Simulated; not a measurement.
# AlN (F-43m): V_Al-V_N, q = +1

Aim: the structure, spin and electronic states of V_Al-V_N in AlN (F-43m) with charge +1. The model is a cell of 54 host atoms with 1 Al and 1 N taken out.

Main program and level: unnamed code; plane-wave PAW DFT, r2SCAN; relaxation and single points of a defect supercell at fixed charge in a uniform background.

## 1. The starting structure

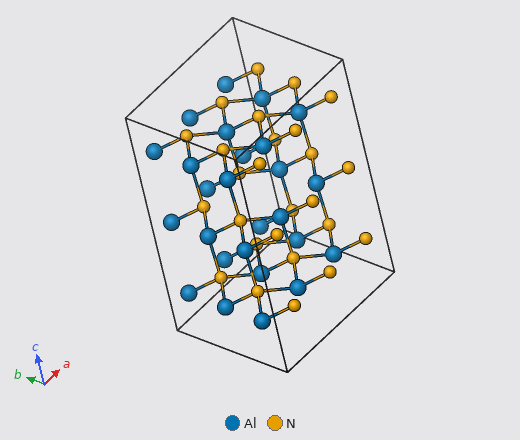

The cell as given, slightly off an axis (aluminium blue, nitrogen orange).

The cell holds 52 atoms: 26 Al and 26 N. Cell: a = 9.269 Å, b = 9.269 Å, c = 9.269 Å, α = 60.0°, β = 60.0°, γ = 60.0°. It derives from AlN (space group F-43m). Nearest the centre at fractional (0.375, 0.542, 0.708): Al29 at 2.38 Å, N33 at 2.38 Å, Al45 at 2.38 Å, N18 at 2.38 Å, Al25 at 2.38 Å, N34 at 2.38 Å, N28 at 3.23 Å, Al32 at 3.23 Å. The cell carries charge +1.

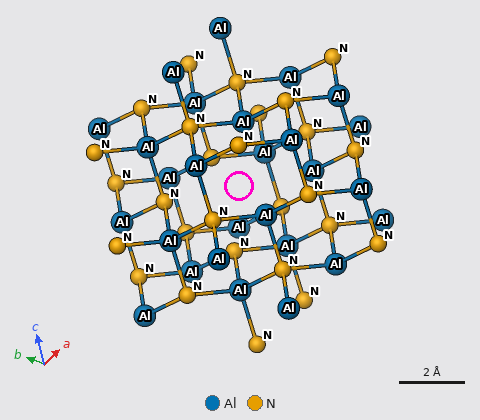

The atoms within 5 Å of the centre. A ring marks the centre wherever it is empty.

Structure file:

```xyz
52
Lattice="0.0000 6.5542 6.5542 6.5542 0.0000 6.5542 6.5542 6.5542 0.0000" Properties=species:S:1:pos:R:3 pbc="T T T"
Al    0.0000    0.0000    0.0000
N     1.0924    1.0924    1.0924
Al    2.1847    2.1847    0.0000
N     3.2771    3.2771    1.0924
Al    4.3695    4.3695    0.0000
N     5.4618    5.4618    1.0924
Al    2.1847    0.0000    2.1847
N     3.2771    1.0924    3.2771
Al    4.3695    2.1847    2.1847
N     5.4618    3.2771    3.2771
Al    6.5542    4.3695    2.1847
N     7.6466    5.4618    3.2771
Al    4.3695    0.0000    4.3695
N     5.4618    1.0924    5.4618
Al    6.5542    2.1847    4.3695
N     7.6466    3.2771    5.4618
Al    8.7389    4.3695    4.3695
N     9.8313    5.4618    5.4618
Al    0.0000    2.1847    2.1847
N     1.0924    3.2771    3.2771
Al    2.1847    4.3695    2.1847
N     3.2771    5.4618    3.2771
Al    4.3695    6.5542    2.1847
N     5.4618    7.6466    3.2771
Al    2.1847    2.1847    4.3695
N     3.2771    3.2771    5.4618
Al    4.3695    4.3695    4.3695
N     5.4618    5.4618    5.4618
Al    6.5542    6.5542    4.3695
Al    4.3695    2.1847    6.5542
N     5.4618    3.2771    7.6466
Al    6.5542    4.3695    6.5542
N     7.6466    5.4618    7.6466
N     9.8313    7.6466    7.6466
Al    0.0000    4.3695    4.3695
N     1.0924    5.4618    5.4618
Al    2.1847    6.5542    4.3695
N     3.2771    7.6466    5.4618
Al    4.3695    8.7389    4.3695
N     5.4618    9.8313    5.4618
Al    2.1847    4.3695    6.5542
N     3.2771    5.4618    7.6466
Al    4.3695    6.5542    6.5542
N     5.4618    7.6466    7.6466
Al    6.5542    8.7389    6.5542
N     7.6466    9.8313    7.6466
Al    4.3695    4.3695    8.7389
N     5.4618    5.4618    9.8313
Al    6.5542    6.5542    8.7389
N     7.6466    7.6466    9.8313
Al    8.7389    8.7389    8.7389
N     9.8313    9.8313    9.8313
```

Screening for the image-charge correction: ε∞ = 4.64, ε0 = 8.51, computed on the host (DFPT, PBEsol, on the r2SCAN cell), and a cell off the functional's own equilibrium shifts the ionic part.

The cell's shortest repeat is 9.3 Å.

The total moment is held at 1 μB.

## 2. Geometry, r2SCAN

Each atom starts 0.05 Å or so off its site in a random direction: a symmetric start keeps its symmetry, and would miss off-centre moves and Jahn–Teller distortions. Forces are taken at one point at (¼, ¼, ¼). The cell holds 1 electron fewer than the neutral one, with a uniform background that keeps it neutral on the whole. The electron count is odd, so at least one spin is unpaired; this run locks the moment at 1 μB.

The input, qp1_M1.relax/input.yaml:

```yaml
crystal:
  lattice:
    - [0.0, 2.18472995, 2.18472995]
    - [2.18472995, 0.0, 2.18472995]
    - [2.18472995, 2.18472995, 0.0]
  atoms:
    - { symbol: Al, position: [0.0, 0.0, 0.0] }
    - { symbol: "N", position: [0.25, 0.25, 0.25] }
  supercell: [3, 3, 3]
  defects: [{ vacancy: 34 }, { vacancy: 29 }]
total_charge: 1
basis:
  ecutwfc: 500
  xc_grid: 2
hamiltonian:
  xc: r2scan
  pseudopotentials: { kind: paw, paw: { folder: soft_1 } }
kpoints:
  mp_grid: { grid: [1, 1, 1], shift: [0.25, 0.25, 0.25] }
magnetization:
  spin_polarized: true
  initial_magnetization: 1
  spin_locking: { lock_magnetization: hard }
scf:
  occupations: { method: fixed }
  max_iter: 80
output:
  forces: true
  charged_corrections:
    epsilon: 4.64
    static_epsilon: 8.51
    defect_position: [0.375, 0.541667, 0.708333]
relax:
  f_tol: 0.02
  max_steps: 80
  random_displacement: { amplitude: 0.05, seed: 6718 }
checkpoint:
  write: "../qp1_M1.relax.run"
  compress: false
  write_wavefunctions: true
  write_every: 100000
```

Command:

```sh
$ dft run input.yaml --threads 4 --pin off --max-ram 7536MiB --backend cpu --events-out ev --progress --plain --runs-dir out
```

Numbers of over 12 decimals in the logs are rounded to 6 here.

What it wrote:

```text
[... repeated set-up lines and file paths are left out, and long positions are rounded to six places ...]
Warning: This run holds its total moment fixed (magnetization.spin_locking.lock_magnetization: hard) and mixes its density by anderson or broyden (scf.mixing.algorithm, typed or taken by auto). [...]
Engine: dft, aarch64-unknown-linux-gnu
Pseudopotentials: kind: paw
Pseudopotential: Al, paw, valence charge 3, recommended cutoff 500 eV (meta_gga), soft_1/Al.paw
Pseudopotential: N, paw, valence charge 5, recommended cutoff 500 eV (meta_gga), soft_1/N.paw
Functional definition: r2SCAN
  parameter k0 = 0.174
  parameter k1 = 0.065
  parameter a1 = 4.9479
  exchange = r2scan_x(k0 = k0, k1 = k1, a1 = a1)
  correlation = r2scan_c
Crystal: 52 atoms, lattice volume = 563.102 Å³
Basis set: ecut = 500 eV, 14331 PW (Γ), exchange–correlation on 144×144×144 points (8 copies of the dense FFT grid, shifted against one another)
Bands: 156, of which v1, the nominal top of the filled ones, is band 104 counted from 1 (103 counted from 0)
Symmetry: 1 space group operations
k-points: 1
Non-local potential: Al, projectors of the file, l = 0: 2, l = 1: 2, l = 2: 1
Non-local potential: N, projectors of the file, l = 0: 2, l = 1: 2, l = 2: 1
PAW form: soft (Blöchl's): semilocal exchange-correlation on the pseudo side does not see the compensation charge
PAW frozen core: Al, regenerated for the run's functional (the file was generated under x = pbe(κ = 0.804, μ = 0.219515), c = pbe(β = 0.066725))
PAW frozen core: N, regenerated for the run's functional (the file was generated under x = pbe(κ = 0.804, μ = 0.219515), c = pbe(β = 0.066725))
PAW one-centre angular grid: Al, 302 points (default); XC on 160 Gauss nodes
PAW one-centre angular grid: N, 302 points (default); XC on 160 Gauss nodes
Initial density: superposition of atomic densities (chi_scale 0.1, normalization cell, long waves kept (reshape's long-wave potential 0.15 eV rms))
Starting moments: Σ|m| = 1 μB on 52 of 52 sites
Initial wavefunctions: pseudopotential atomic-orbital guess
Functional: x = r2scan, c = r2scan; τ floored in thin density (d = 2e-4 eV/Å³)
SCF iter   1: F=—  HF=-24165.571117 eV  |F-HF|=—  |Δ(HF+E_count)|=         —  Δρ=7.00e-2 (↑6.99e-2 ↓7.00e-2)  dr2=1.45e2  dr2_τ=3.69e0  dr2_m=3.29e-1  M=1.000 μB ∫|m|=1.015 μB  β_m=1.20  ethr=3.10e-3  ⟨swp⟩=5.0  Hψ=1028  notcnv=0  defer=100
preconditioner: auto → Resta (q_TF=auto, 2.309 Å⁻¹)  ε∞=3.3  [insulator: Δε(μ)=0.110 eV  Ē_g=14.918 eV  n_scr=112 (ndim 8)  ℏωp=22.5 eV  f_vac=0.000  ε∞_Penn≈3.3]
spin=Collinear: Resta preconditioning applied to the charge; magnetization (m = ρ↑ − ρ↓) channel mixes plain (no charge-response kernel on spin).
SCF iter   2: F=—  HF=-24137.642363 eV  |F-HF|=—  |Δ(HF+E_count)|=    2.79e1  Δρ=3.72e-2 (↑3.72e-2 ↓3.63e-2)  dr2=3.81e1  dr2_τ=4.14e-1  dr2_m=5.48e-2  M=1.000 μB ∫|m|=1.496 μB  β_m=1.20  ethr=3.10e-3  ⟨swp⟩=3.0  Hψ=547  notcnv=0  defer=101  κ⁻¹=1.0e0(r=1)
SCF iter   3: F=—  HF=-24133.989186 eV  |F-HF|=—  |Δ(HF+E_count)|=    3.65e0  Δρ=2.39e-2 (↑2.39e-2 ↓2.11e-2)  dr2=1.22e1  dr2_τ=2.53e-1  dr2_m=1.25e-1  M=1.000 μB ∫|m|=2.372 μB  β_m=1.20  ethr=3.10e-3  ⟨swp⟩=2.0  Hψ=535  notcnv=0  defer=100  κ⁻¹=4.1e-1(r=2)
SCF iter   4: F=—  HF=-24133.997359 eV  |F-HF|=—  |Δ(HF+E_count)|=   8.17e-3  Δρ=1.59e-2 (↑1.59e-2 ↓1.47e-2)  dr2=3.44e0  dr2_τ=3.99e-2  dr2_m=5.57e-2  M=1.000 μB ∫|m|=2.997 μB  β_m=1.20  ethr=3.10e-3  ⟨swp⟩=2.5  Hψ=448  notcnv=0  defer=101  κ⁻¹=1.6e-2(r=3)
SCF iter   5: F=—  HF=-24134.342897 eV  |F-HF|=—  |Δ(HF+E_count)|=   3.46e-1  Δρ=9.74e-3 (↑7.72e-3 ↓9.74e-3)  dr2=1.17e0  dr2_τ=1.50e-2  dr2_m=4.15e-2  M=1.000 μB ∫|m|=3.276 μB  β_m=1.20  ethr=1.66e-3  ⟨swp⟩=3.0  Hψ=437  notcnv=0  defer=101  κ⁻¹=4.4e-3(r=4)
SCF iter   6: F=—  HF=-24134.406120 eV  |F-HF|=—  |Δ(HF+E_count)|=   6.32e-2  Δρ=6.33e-3 (↑5.57e-3 ↓6.33e-3)  dr2=6.42e-1  dr2_τ=5.99e-3  dr2_m=5.28e-3  M=1.000 μB ∫|m|=3.243 μB  β_m=1.20  ethr=5.66e-4  ⟨swp⟩=2.0  Hψ=342  notcnv=0  defer=101  κ⁻¹=1.8e-3(r=5)
SCF iter   7: F=—  HF=-24134.418650 eV  |F-HF|=—  |Δ(HF+E_count)|=   1.25e-2  Δρ=2.53e-3 (↑2.39e-3 ↓2.53e-3)  dr2=7.22e-2  dr2_τ=1.92e-3  dr2_m=6.68e-3  M=1.000 μB ∫|m|=3.225 μB  β_m=1.20  ethr=3.10e-4  ⟨swp⟩=2.5  Hψ=445  notcnv=0  defer=101  κ⁻¹=3.1e-4(r=6)
SCF iter   8: F=—  HF=-24134.449032 eV  |F-HF|=—  |Δ(HF+E_count)|=   3.04e-2  Δρ=1.11e-3 (↑9.64e-4 ↓1.11e-3)  dr2=1.28e-2  dr2_τ=2.82e-4  dr2_m=1.57e-3  M=1.000 μB ∫|m|=3.228 μB  β_m=1.20  ethr=3.49e-5  ⟨swp⟩=2.5  Hψ=405  notcnv=0  defer=101  κ⁻¹=1.7e-4(r=7)
SCF iter   9: F=—  HF=-24134.458553 eV  |F-HF|=—  |Δ(HF+E_count)|=   9.52e-3  Δρ=4.43e-4 (↑4.43e-4 ↓4.32e-4)  dr2=2.51e-3  dr2_τ=3.61e-5  dr2_m=3.07e-5  M=1.000 μB ∫|m|=3.215 μB  β_m=1.20  ethr=6.20e-6  ⟨swp⟩=3.0  Hψ=424  notcnv=0  defer=101  κ⁻¹=1.6e-5(r=8)
SCF iter  10: F=—  HF=-24134.458969 eV  |F-HF|=—  |Δ(HF+E_count)|=   4.16e-4  Δρ=2.53e-4 (↑2.50e-4 ↓2.53e-4)  dr2=8.24e-4  dr2_τ=1.05e-5  dr2_m=7.51e-6  M=1.000 μB ∫|m|=3.211 μB  β_m=1.20  ethr=1.21e-6  ⟨swp⟩=2.0  Hψ=474  notcnv=0  defer=101  κ⁻¹=1.2e-5(r=8)
SCF iter  11: F=—  HF=-24134.459285 eV  |F-HF|=—  |Δ(HF+E_count)|=   3.16e-4  Δρ=7.39e-5 (↑7.39e-5 ↓7.31e-5)  dr2=9.77e-5  dr2_τ=1.06e-6  dr2_m=2.18e-6  M=1.000 μB ∫|m|=3.210 μB  β_m=1.20  ethr=3.98e-7  ⟨swp⟩=2.0  Hψ=390  notcnv=0  defer=101  κ⁻¹=6.8e-6(r=8)
SCF iter  12: F=—  HF=-24134.459325 eV  |F-HF|=—  |Δ(HF+E_count)|=   4.06e-5  Δρ=3.92e-5 (↑3.58e-5 ↓3.92e-5)  dr2=2.90e-5  dr2_τ=2.62e-7  dr2_m=5.00e-7  M=1.000 μB ∫|m|=3.210 μB  β_m=1.20  ethr=4.72e-8  ⟨swp⟩=2.0  Hψ=374  notcnv=0  defer=101  κ⁻¹=4.5e-6(r=8)
SCF iter  13: F=-24134.459332 eV  HF=-24134.459333 eV  |F-HF|=8.31e-7  |Δ(HF+E_count)|=   8.07e-6  Δρ=2.02e-5 (↑1.70e-5 ↓2.02e-5)  dr2=6.16e-6  dr2_τ=7.24e-8  dr2_m=1.95e-7  M=1.000 μB ∫|m|=3.210 μB  ethr=4.83e-9  ⟨swp⟩=4.0  Hψ=810  notcnv=0
SCF 1 converged in 13 iterations: F = -24134.459332 eV  dr2 = 6.16e-6
  greatest PAW one-centre occupation: 0.819 electrons in one spin orbital (limit 2), on the N atom at site 32 (counted from 0), in its partial waves of l = 0
relax step   1: F+E_penalty+E_count = -24134.45933234 eV  Δ(F+E_penalty+E_count) = +0.000e0 eV  max|allowed force component| = 2.812e0 eV/Å  Δτ_max = 0.0000 Å  (13 SCF iters, dr2 threshold 1.00e-5 eV, accepted)
[... the SCF cycles and remarks between the steps are left out from here to the last step ...]
relax step   2: F+E_penalty+E_count = -24136.67266717 eV  Δ(F+E_penalty+E_count) = -2.213e0 eV  max|allowed force component| = 1.244e0 eV/Å  Δτ_max = 0.1908 Å  (9 SCF iters, dr2 threshold 1.00e-4 eV, accepted)
relax step   3: F+E_penalty+E_count = -24137.35715670 eV  Δ(F+E_penalty+E_count) = -6.845e-1 eV  max|allowed force component| = 1.390e-1 eV/Å  Δτ_max = 0.0872 Å  (8 SCF iters, dr2 threshold 9.67e-5 eV, accepted)
relax step   4: F+E_penalty+E_count = -24137.36094021 eV  Δ(F+E_penalty+E_count) = -3.784e-3 eV  max|allowed force component| = 9.656e-2 eV/Å  Δτ_max = 0.0173 Å  (9 SCF iters, dr2 threshold 1.21e-6 eV, accepted)
relax step   5: F+E_penalty+E_count = -24137.36356830 eV  Δ(F+E_penalty+E_count) = -2.628e-3 eV  max|allowed force component| = 4.999e-3 eV/Å  Δτ_max = 0.0067 Å  (9 SCF iters, dr2 threshold 5.83e-7 eV, accepted)
iter 1 solved again at ethr=5.81e-11 eV; its pass at ethr=3.10e-3 eV (dr2=1.20e-7 eV) is discarded
SCF iter   1: F=—  HF=-24137.363568 eV  |F-HF|=—  |Δ(HF+E_count)|=         —  Δρ=2.67e-6 (↑1.88e-6 ↓2.67e-6)  dr2=1.20e-7  dr2_τ=8.91e-10  dr2_m=3.31e-9  M=1.000 μB ∫|m|=3.148 μB  β_m=1.20  ethr=5.81e-11  ⟨swp⟩=1.0  Hψ=738  notcnv=0  defer=94
SCF iter   2: F=-24137.363568 eV  HF=-24137.363568 eV  |F-HF|=1.02e-8  |Δ(HF+E_count)|=   2.86e-9  Δρ=1.64e-6 (↑1.39e-6 ↓1.64e-6)  dr2=5.81e-8  dr2_τ=3.53e-10  dr2_m=3.85e-10  M=1.000 μB ∫|m|=3.148 μB  ethr=4.83e-11  ⟨swp⟩=2.0  Hψ=791  notcnv=0
SCF 6 converged in 2 iterations: F = -24137.363568 eV  dr2 = 5.81e-8
relax step   6: F+E_penalty+E_count = -24137.36356833 eV  Δ(F+E_penalty+E_count) = -2.722e-8 eV  max|allowed force component| = 4.997e-3 eV/Å  Δτ_max = 0.0000 Å  (2 SCF iters, accepted)
NSCF: frozen V_eff on 1 k-points
the band table was solved once a step of the walk had ended and its energy, with any forces and stress, was formed, with the checks that follow a solve (1905 applications of the Hamiltonian). They found nothing against the state; [...]
iter 1 solved again at ethr=2.80e-11 eV; its pass at ethr=3.10e-3 eV (dr2=5.81e-8 eV) is discarded
SCF iter   1: F=—  HF=-24137.363568 eV  |F-HF|=—  |Δ(HF+E_count)|=         —  Δρ=1.64e-6 (↑1.39e-6 ↓1.64e-6)  dr2=5.81e-8  dr2_τ=3.53e-10  dr2_m=3.86e-10  M=1.000 μB ∫|m|=3.148 μB  β_m=1.20  ethr=2.80e-11  ⟨swp⟩=1.0  Hψ=870  notcnv=0
SCF iter   2: F=-24137.363568 eV  HF=-24137.363568 eV  |F-HF|=2.06e-9  |Δ(HF+E_count)|=   2.24e-9  Δρ=1.05e-6 (↑1.05e-6 ↓1.01e-6)  dr2=2.60e-8  dr2_τ=1.99e-10  dr2_m=3.87e-11  M=1.000 μB ∫|m|=3.148 μB  ethr=2.80e-11  ⟨swp⟩=3.0  Hψ=533  notcnv=0
SCF 7 converged in 2 iterations: F = -24137.363568 eV  dr2 = 2.60e-8
NSCF: frozen V_eff on 1 k-points
the band table was solved once a step of the walk had ended and its energy, with any forces and stress, was formed, with the checks that follow a solve (1286 applications of the Hamiltonian). They found nothing against the state; [...]
SCF converged after 2 iterations
Stability not checked: this state was not tested for a lower state beside it, because the mixer in use, unlike msr1, does not test its closes by its own steps (another_mixer; see scf.mixing.algorithm and scf.lower_state_search)
Magnetization: 1.0000 μB (104.0000 up, 103.0000 down)
Absolute magnetization: 3.1553 μB (∫|ρ↑−ρ↓|, with the PAW one-centre terms)
Spin contamination: 0.9615 ħ² per cell (⟨S²⟩ above its minimum at these occupations)
Per-site moments (μB) at R_I (Å): [(5.693250825154794e-5, 0.779295), (-0.000123199, 0.776110), (3.4301991056990925e-5, 0.778857), [... 49 left out ...]
Free energy (F): -24137.363568 eV
Harris-Foulkes:  -24137.363568 eV  (|F-HF|=2.06e-9)
Internal energy: -24137.363568 eV  (E = F + TS)
E sigma→0 (E₀):  -24137.363568 eV
Fermi energy:    7.000854 (↑ 6.422470, ↓ 7.000854) eV
--- Per-component energies (eV) ---
  E_band       = 204.150908
  E_kinetic    = 4084.234131
  E_local      = -6030.598298  (includes V_loc(G=0)·N_el)
  E_nonlocal   = 1134.860757
  E_hartree    = 2267.660905
  E_xc         = -2488.145651
  E_vxc        = -3042.860403  (∫ρ·V_xc dr)
  E_paw        = -15729.265942  (= ΣΔE_a)
  E_vpaw       = -639.421010  (= ΣTr[D̂ρ^β])
  E_aug_tail   = -0.000197  (compensation charges beyond the density's cutoff)
  E_vtau       = 162.616018  (kinetic-family band-sum trace: ∫τ·v_τ [+ j·A + Jᵃ·Aᵃ] dr)
  E_ewald      = -7373.777778
  E_core_change = -2.331495  (= ΣΔE_core)
  E_smearing   = -0.000000  (= −TS)
  E_closure    = 0.000000  (closes the sum)
  E_deformation_potential = 16.560976  (in the stress; not in F)
  Σ components = -24137.363568   (vs F -24137.363568, Δ=0.00e0)
--- Forces (eV/Å), atoms counted from 1 ---
  atom   1  Al     0.00134451     0.00063767     0.00232533
  atom   2  N     -0.00013297    -0.00005088     0.00196060
  [... 10 atoms left out ...]
  atom  13  Al    -0.00183048    -0.00313026     0.00319122
  [... 4 atoms left out ...]
  atom  18  N     -0.00352612     0.00374756    -0.00088977
  [... 6 atoms left out ...]
  atom  25  Al     0.00240715     0.00168997    -0.00280323
  [... 3 atoms left out ...]
  atom  29  Al     0.00090241     0.00100154     0.00352837
  atom  30  Al    -0.00089959    -0.00309781    -0.00140046
  [... 2 atoms left out ...]
  atom  33  N      0.00309161     0.00193231    -0.00275739
  atom  34  N      0.00326640     0.00304373     0.00097015
  [... 10 atoms left out ...]
  atom  45  Al     0.00135751    -0.00148971    -0.00061730
  [... 3 atoms left out ...]
  atom  49  Al    -0.00067275    -0.00049761     0.00024336
  [... 1 atom left out ...]
  atom  51  Al    -0.00384654     0.00025727     0.00038965
  [... 1 atom left out ...]
  max |Σ_I F_I| component: 2.01e-2 eV/Å
--- Charged-cell corrections in eV (Makov–Payne, q = +1.000 e, ε = 8.510) ---
  F (periodic)     = -24137.363568  (uncorrected; the corrections below are reported, never added to it)
  E_corr1          = +0.295917  (monopole, q²α_M/2εL)
  F Makov-Payne    = -24137.067652  (F + E_corr1; no measured alignment; for a localised charge, not one spread in a band: unchecked)
  no potential alignment in this run, which stands beside a crystal: run the host's input off dft write-host-input, and read the two finished runs by dft place-levels (neither reads a slab, a wire or a sheet, whose cell leaves a vacuum)
--- Band table (eV) ---
  k-point 0 ↑: bands = ["-9.3863", "-8.6917", "-8.3586", "-8.2845", [... 148 left out ...] "17.5393", "17.5481", "17.5856", "17.9409"]
  k-point 0 ↓: bands = ["-9.3496", "-8.6576", "-8.3646", "-8.2550", [... 148 left out ...] "17.5638", "17.5967", "17.6390", "17.9774"]
--- Relaxed structure (6 steps of the walk, 6 accepted, 0 SCFs on fresh bases) ---
  F+E_penalty+E_count = -24137.36356833 eV   max|allowed force component| = 4.997e-3 eV/Å
  atoms:
    - { symbol: Al, position: [0.001214, -0.001621, -0.000208] }
    - { symbol: N, position: [0.084789, 0.082511, 0.082814] }
    [... 10 atoms left out ...]
    - { symbol: Al, position: [0.002679, 0.665914, 0.000379] }
    [... 4 atoms left out ...]
    - { symbol: N, position: [0.059207, 0.757504, 0.758502] }
    [... 6 atoms left out ...]
    - { symbol: Al, position: [0.328263, 0.325457, 0.018975] }
    [... 3 atoms left out ...]
    - { symbol: Al, position: [0.327793, 0.325881, 0.659237] }
    - { symbol: Al, position: [0.331669, 0.665813, 0.002369] }
    [... 2 atoms left out ...]
    - { symbol: N, position: [0.427049, 0.757441, 0.390697] }
    - { symbol: N, position: [0.428477, 0.759142, 0.759923] }
    [... 10 atoms left out ...]
    - { symbol: Al, position: [0.687670, 0.325462, 0.659640] }
    [... 3 atoms left out ...]
    - { symbol: Al, position: [0.668904, 0.665944, 0.334117] }
    [... 1 atom left out ...]
    - { symbol: Al, position: [0.670899, 0.665833, 0.663137] }
    [... 1 atom left out ...]
```

It took 1.9 min on 4 threads of Arm Neoverse V1, shared host; peak memory 1.7 GiB; 7.3 min of CPU time.

(Part 1 of 2 ends here.)

[Logs are printed without paths, hosts, clocks, repeated set-up lines and the standing remarks that a program may print on its own settings, such as how far it seeks lower states.]

[Hosts, paths, dates, database ids (printed as entryN), source tags and the programs' standing remarks are cut or masked in the printed files.]

[A defect's name tells the site on which it was built; relaxed atoms can leave that site.]

[For some hosts the program warned that the k-mesh of the response run may be too coarse for force constants and the static dielectric constant; such warnings are not shown here.]
